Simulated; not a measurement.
# Ba2P (model structure): convergence and level of theory in optics, part 2 of 2

How far do the settings move the optical read-outs of Ba2P (model structure)? The cell was made here by substitution or stacking, whether or not such a phase is known.

DFT, PBE, plane-wave PAW, default files, scalar-relativistic, independent-particle optical response without local fields.

So far. Step 5 (Functional r2SCAN): Against step 3 (now r2SCAN and cutoff 500 eV), the peak absorbance goes from 11.9 % to 10.4 %.

### Step 6. A changed input

In this try the input is made faulty on purpose, to show what that does.

This step: DFT, PBE, plane-wave PAW, default files, scalar-relativistic, independent-particle optical response without local fields.

The input, input.yaml:

```yaml
crystal:
  lattice:
    - [4.6181140627, 0.0, 0.0]
    - [2.3090570313, 3.9994040958, 0.0]
    - [0.0, 0.0, 18.4]
  atoms:
    - { symbol: Ba, position: [0.3333333333, 0.3333333333, 0.5924725693] }
    - { symbol: Ba, position: [0.6666666667, 0.6666666667, 0.4075274307] }
    - { symbol: P, position: [0.0, 0.0, 0.5] }
kpoints:
  mp_grid: { grid: [9, 9, 1] }
scf:
  occupations: { method: fermi_dirac, width: 0.05 }
  max_iter: 60
hamiltonian:
  xc: pbe
  pseudopotentials: { kind: paw }
output:
  optics:
    e_range: [0, 15]
    de: 0.05
    sigma: 0.1
    drude_damping: 0.05
    nscf_kmesh: { grid: [15, 15, 1] }
    bands: { spectra_wanted_up_to: 15 }
basis:
  ecutwfc: 60
```

Started as:

```sh
$ dft run input.yaml --threads 4 --pin off --max-ram 8192MiB --backend cpu --events-out ev --progress --plain --runs-dir out
```

Numbers of over 12 decimals in the logs are rounded to 6 here.

The program printed:

```text
Warning: basis.ecutwfc = 60 eV is below the records' recommended 420 eV, and the density's cutoff is lower with it unless basis.ecutrho_ratio is high enough to keep the records' density cutoff: compare with a run at a higher cutoff
Warning: basis.ecutrho_ratio 4 (ecutrho = 240 eV, dense FFT grid 12×12×48): the grid does not resolve the core-correction charge of P (measure 1.44 e/Å^2.5), Ba (0.90); warned from 0.08. The energy and each atom's force then go with where the atoms sit on the grid: [figures from the program's tests cut] If this deck is also warned that a cutoff or its ratio is below what is recommended, mend that before anything belo [...]
[...]
Crystal: 3 atoms, lattice volume = 339.843 Å³
Basis set: ecut = 60 eV, 341 PW (Γ)
Bands: 17, of which v1, the nominal top of the filled ones, is band 13 counted from 1 (12 counted from 0)
Symmetry: 12 space group operations
[...]
k-points: 12 of 81
[...]
SCF iter   1: F=—  HF=-12607.032044 eV  |F-HF|=—  |Δ(HF+E_count)|=         —  Δρ=5.17e-2  dr2=8.37e0  ethr=1.77e-3  ⟨swp⟩=9.1  Hψ=1327  notcnv=0
[...]
SCF iter  13: F=-12604.890379 eV  HF=-12604.890379 eV  |F-HF|=1.09e-11  |Δ(HF+E_count)|=  2.73e-11  Δρ=1.98e-8  dr2=4.75e-12  ethr=1.00e-12  ⟨swp⟩=1.1  Hψ=481  notcnv=0
SCF 1 converged in 13 iterations: F = -12604.890379 eV  dr2 = 4.75e-12
[...]
NSCF: frozen V_eff on 27 k-points
output.optics: what the bands over the 95 summed would add to eps1, eps2 and the energy-loss function is held between a lower and an upper bound (1 Lanczos step). eps1, eps2 and their loss function (loss_summed_bands) are given on every row as the summed bands alone make them. Along an axis, on a row where the two bounds hold the loss function to about 1 % of the greater of itself and 0.5 % of |1/eps|, its cell (loss_completed) is given, with the completed eps1 and eps2 that it is formed of (a cell that is left empty reads nan in the table and null in the record). The two bounds hold it so along every axis on all 300 rows up to 15.000 eV. [rest of the remark cut]
SCF converged after 13 iterations
Free energy (F): -12604.890379 eV
[...]
Internal energy: -12604.844297 eV  (E = F + TS)
E sigma→0 (E₀):  -12604.867338 eV
Entropy (-TS):   -0.046082 eV (-15.361 meV/atom)
Fermi energy:    1.380127 eV
[...]
--- Band table (eV; the first three rows and the last of 12) ---
  k-point 0: bands = [... 9 lower, -1.5940, -0.6853, -0.6853, 0.9603, 1.3122, 2.4337, 2.8116, 2.8116]
  k-point 1: bands = [... 9 lower, -1.4553, -0.7857, -0.6389, 1.1454, 1.3513, 2.4466, 2.5427, 2.9592]
  k-point 2: bands = [... 9 lower, -1.2687, -0.9839, -0.6588, 1.3277, 1.5265, 1.8860, 2.6096, 3.0437]
  k-point 11: bands = [... 9 lower, -0.8079, -0.8079, -0.5522, 1.9532, 2.1299, 2.1299, 2.6133, 3.5607]
```

Run time: 26 s. Hardware: 4 threads of Intel Xeon Platinum 8559C (Emerald Rapids), shared host; peak memory 0.82 GiB; 100 s of CPU time.

The run finished. A setting was moved off its sound value on purpose, so it serves as a test and not as the result.

The fault put into the input: a cutoff far too low (basis = {"ecutwfc": 60}).

The base run's input doesn't have this fault.

The absorbance of the free sheet has structure finer than the step of the table below, so its rows give means over 1 eV, whole bins alone (the curve runs from 0.3 to 15 eV). Peaks (eV: height): sound run 3.0: 9.30, 3.9: 8.95, 5.2: 7.43, 5.5: 9.07, 6.2: 11.2, 14.7: 11.9; this run 2.9: 9.14, 3.9: 9.41, 4.8: 7.02, 6.0: 9.97, 6.4: 8.46, 10.4: 3.64.

The runs together. The absorbance of the free sheet by photon energy; means over each step:

| photon energy (eV) | sound run (%) | this run (%) |
| --- | --- | --- |
| 1 | 0.784 | 0.736 |
| 2 | 4.68 | 3.19 |
| 3 | 8.16 | 7.98 |
| 4 | 6.79 | 6.45 |
| 5 | 6.47 | 5.39 |
| 6 | 8.26 | 6.95 |
| 7 | 4.44 | 5.62 |
| 8 | 3.09 | 3.34 |
| 9 | 2.32 | 2.86 |
| 10 | 1.63 | 2.90 |
| 11 | 1.59 | 2.55 |
| 12 | 2.25 | 1.54 |
| 13 | 1.83 | 1.21 |
| 14 | 5.87 | 0.989 |

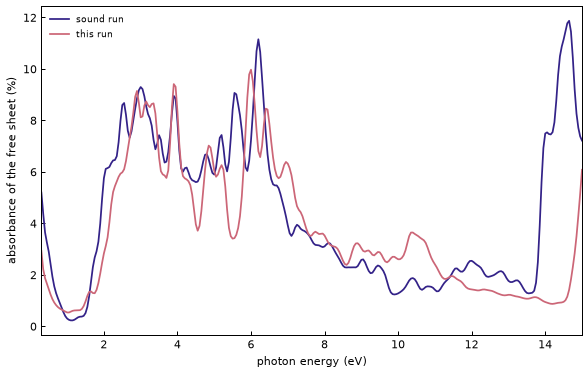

Absorbance of the free sheet, plotted against photon energy.

### Step 7. Functional LDA

The cell stays as it is, so only the potential changes with the functional.

This step: DFT, LDA, plane-wave PAW, default files, scalar-relativistic, independent-particle optical response without local fields.

Changes to input.yaml since step 6:

```diff
@@ -13,5 +13,4 @@
   occupations: { method: fermi_dirac, width: 0.05 }
-  max_iter: 60
 hamiltonian:
-  xc: pbe
+  xc: lda
   pseudopotentials: { kind: paw }
@@ -25,3 +24 @@
     bands: { spectra_wanted_up_to: 15 }
-basis:
-  ecutwfc: 60
```

The program printed:

```text
[...]
Crystal: 3 atoms, lattice volume = 339.843 Å³
Basis set: ecut = 420 eV, 6667 PW (Γ)
Bands: 17, of which v1, the nominal top of the filled ones, is band 13 counted from 1 (12 counted from 0)
[...]
k-points: 12 of 81
[...]
SCF 1 converged in 12 iterations: F = -12287.087204 eV  dr2 = 7.21e-12
[...]
SCF converged after 12 iterations
Free energy (F): -12287.087204 eV
[...]
Fermi energy:    1.037510 eV
[...]
(head of the table of spectra)
# intraband_term = drude
# n_periodic_directions = 3
[...]
# eps1_interband_at_0_completed(xx yy zz) = 28.187766 28.187766 17.294458
# k_sum = mesh_cells
# eps2_relative_error = 0.0008
# drude_weight_relative_error = 0.0066
# eps1_interband_at_0_relative_error = 0.0132
# f_sum_interband_n_eff(xx yy zz) = 23.272452 23.272452 23.823470
# f_sum_interband_n_eff_momentum_only(xx yy zz) = 21.617103 21.617103 22.107656
# fermi_ev = 1.032855
# fermi_mp_grid = 15 15 1
# fermi_mp_shift = 0 0 0
# occupation_method = fermi_dirac
# smearing_width_ev = 5e-2
# drude_damping_ev = 5e-2
[...]
# drude_plasma_energy_ev(xx yy zz) = 1.455218 1.455218 0.025166
# f_sum_intraband_n_eff(xx yy zz) = 0.521938 0.521938 0.000156
# f_sum_n_eff(xx yy zz) = 23.794391 23.794391 23.823626 of n_electrons = 25.000000
```

It took 95 s on 4 threads; peak memory 2.2 GiB.

Read-outs, printed or worked out from the files:

| Property | Result |
| --- | --- |
| strongest absorbance peak | 14.56 eV |
| peak absorbance | 11.86 % |
| spectra valid up to | 16.83 eV |
| program's estimate of the k-sum error in Im epsilon | 0.08 % |
| electrons in the f-sum | 23.79 |

The absorbance of the free sheet has structure finer than the step of the table below, so its rows give means over 1 eV, whole bins alone (the curve runs from 0.3 to 15 eV). Peaks (eV: height): base run 3.0: 9.30, 3.9: 8.95, 5.2: 7.43, 5.5: 9.07, 6.2: 11.2, 14.7: 11.9; functional LDA 3.0: 9.43, 3.9: 8.82, 5.5: 9.00, 6.1: 11.4, 14.6: 11.9.

The runs together. Absorbance of the free sheet against photon energy; means over each step:

| photon energy (eV) | base run (%) | functional LDA (%) |
| --- | --- | --- |
| 1 | 0.784 | 0.843 |
| 2 | 4.68 | 5.23 |
| 3 | 8.16 | 8.38 |
| 4 | 6.79 | 6.71 |
| 5 | 6.47 | 6.74 |
| 6 | 8.26 | 7.97 |
| 7 | 4.44 | 4.22 |
| 8 | 3.09 | 2.92 |
| 9 | 2.32 | 2.31 |
| 10 | 1.63 | 1.56 |
| 11 | 1.59 | 1.61 |
| 12 | 2.25 | 2.13 |
| 13 | 1.83 | 1.77 |
| 14 | 5.87 | 6.78 |

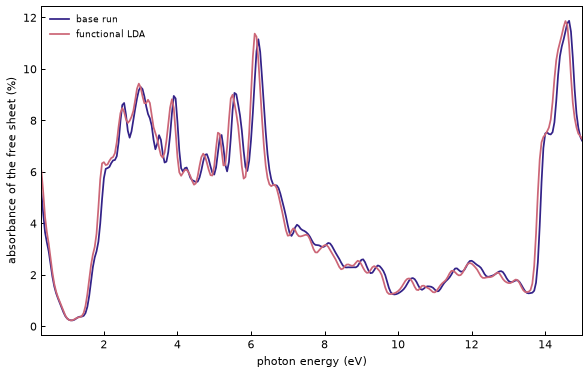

Absorbance of the free sheet against photon energy.

### Step 8. Functional PBEsol

Another local or semilocal functional on the same cell shows how much of the result is the choice of functional.

This step: DFT, PBEsol, plane-wave PAW, default files, scalar-relativistic, independent-particle optical response without local fields.

Changes to input.yaml since step 7:

```diff
@@ -14,3 +14,3 @@
 hamiltonian:
-  xc: lda
+  xc: pbesol
   pseudopotentials: { kind: paw }
```

The program printed:

```text
[...]
Crystal: 3 atoms, lattice volume = 339.843 Å³
Basis set: ecut = 420 eV, 6667 PW (Γ)
Bands: 17, of which v1, the nominal top of the filled ones, is band 13 counted from 1 (12 counted from 0)
[...]
k-points: 12 of 81
[...]
SCF 1 converged in 13 iterations: F = -12467.281147 eV  dr2 = 7.25e-13
[...]
SCF converged after 13 iterations
Free energy (F): -12467.281147 eV
[...]
Fermi energy:    1.137599 eV
[...]
(head of the table of spectra)
# intraband_term = drude
# n_periodic_directions = 3
[...]
# eps1_interband_at_0_completed(xx yy zz) = 26.673964 26.673964 17.790128
# k_sum = mesh_cells
# eps2_relative_error = 0.0010
# drude_weight_relative_error = 0.0069
# eps1_interband_at_0_relative_error = 0.0142
# f_sum_interband_n_eff(xx yy zz) = 23.293593 23.293593 23.846353
# f_sum_interband_n_eff_momentum_only(xx yy zz) = 21.593570 21.593570 22.087431
# fermi_ev = 1.132661
# fermi_mp_grid = 15 15 1
# fermi_mp_shift = 0 0 0
# occupation_method = fermi_dirac
# smearing_width_ev = 5e-2
# drude_damping_ev = 5e-2
[...]
# drude_plasma_energy_ev(xx yy zz) = 1.455658 1.455658 0.025812
# f_sum_intraband_n_eff(xx yy zz) = 0.522254 0.522254 0.000164
# f_sum_n_eff(xx yy zz) = 23.815847 23.815847 23.846517 of n_electrons = 25.000000
```

Run time: 98 s. Hardware: 4 threads; peak memory 2.2 GiB.

This step gave:

| Quantity | Value |
| --- | --- |
| strongest absorbance peak | 14.57 eV |
| peak absorbance | 11.61 % |
| program's estimate of the k-sum error in Im epsilon | 0.1 % |
| electrons in the f-sum | 23.82 |

The absorbance of the free sheet has structure finer than the step of the table below, so its rows give means over 1 eV, whole bins alone (the curve runs from 0.3 to 15 eV). Peaks (eV: height): base run 3.0: 9.30, 3.9: 8.95, 5.2: 7.43, 5.5: 9.07, 6.2: 11.2, 14.7: 11.9; functional PBEsol 3.0: 9.13, 3.9: 9.02, 5.5: 9.12, 6.2: 11.2, 14.6: 11.6.

The runs together. The absorbance of the free sheet by photon energy; means over each step:

| photon energy (eV) | base run (%) | functional PBEsol (%) |
| --- | --- | --- |
| 1 | 0.784 | 0.822 |
| 2 | 4.68 | 4.92 |
| 3 | 8.16 | 8.22 |
| 4 | 6.79 | 6.81 |
| 5 | 6.47 | 6.62 |
| 6 | 8.26 | 8.18 |
| 7 | 4.44 | 4.40 |
| 8 | 3.09 | 3.01 |
| 9 | 2.32 | 2.35 |
| 10 | 1.63 | 1.60 |
| 11 | 1.59 | 1.56 |
| 12 | 2.25 | 2.18 |
| 13 | 1.83 | 1.79 |
| 14 | 5.87 | 6.60 |

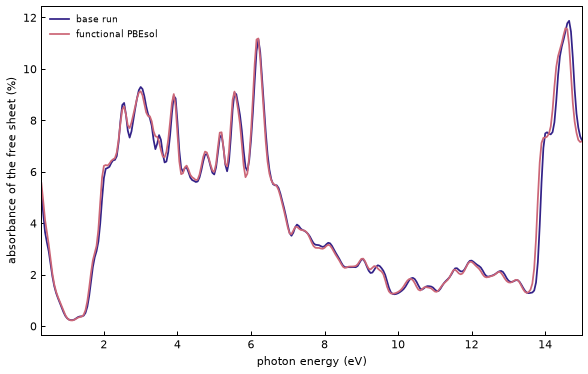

Absorbance of the free sheet against photon energy.

Against step 3 (now PBEsol), the peak absorbance goes from 11.9 % to 11.6 %.

### Step 9. Summary of results

- strongest absorbance peak: 14.6 eV
- peak absorbance: 11.9 %

In the base run the highest peak of the absorbance, the carriers’ rise at the lowest energies apart, is 11.9 % of normally incident light, at 14.63 eV (E ∥ x, up to 15 eV). In the base run ε includes the program's bounded estimate of what the bands above those summed add. The carriers' damping of 0.05 eV is typed, not computed; it shapes the response at the lowest energies. Spin-orbit coupling is left out of the base run although heavy atoms are present. In the base run the cell is 18.4 Å high, and the in-plane polarisability is (ε − 1) times that height over 4π; a run in another cell uses its own height. The Fermi-Dirac width of 0.05 eV acts as an electron temperature of 580 K in the carriers' term. Besides steps told in other documents, this task had 1 step that ran out of time; those not told in a step above aren't shown.

[Logs are printed without paths, hosts, clocks, repeated set-up lines and the standing remarks that a program may print on its own settings, such as how far it seeks lower states.]

[Hosts, paths, dates, database ids (printed as entryN), source tags and the programs' standing remarks are cut or masked in the printed files.]
